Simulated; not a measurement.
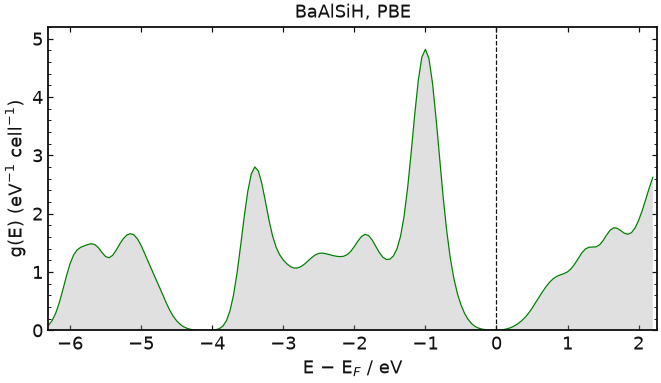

Density of states. Energies are counted from the Fermi level. The curve is built from the levels of the k mesh with Gaussians 0.3 eV wide, which also blur the band edges.

Calculation on BaAlSiH, space group Cm, 4 atoms in the cell, uniaxial (x) strain −4.0%; a = 4.15 Å, b = 4.28 Å, c = 5.25 Å, α = 90.00°, β = 90.00°, γ = 119.01°.

Computed with an electronic-structure code: DFT, PBE, plane waves, PAW, no spin polarisation, 12×12×6 k mesh, 420 eV cutoff, Fermi-Dirac smearing of 0.02 eV.

> Metal or insulator, going by the density of states?

There is a gap; over the k points computed it is 0.61 eV (indirect; the smallest direct gap is 1.23 eV).

> Where is the tallest peak of the filled states in the window?

Within the window shown, the tallest peak of the filled states lies 0.7 eV under the valence-band top, at about 4.8 states per eV and cell.

> How wide is the upper valence band?

The upper group of valence states starts about 3.3 eV under the valence-band top (which lies at −0.3 eV on this axis), with a gap beneath it; it holds about 6 electrons a cell.

Run time: the PBE single point behind this (4 atoms in its input) took 18 s of wall time on 4 threads of Arm Neoverse N1. Launch command: `dft run input.yaml --threads 4 --pin off --max-ram 3686MiB --backend cpu --events-out ev --progress --plain --runs-dir out`. The host was shared with other jobs. The program was a development build.
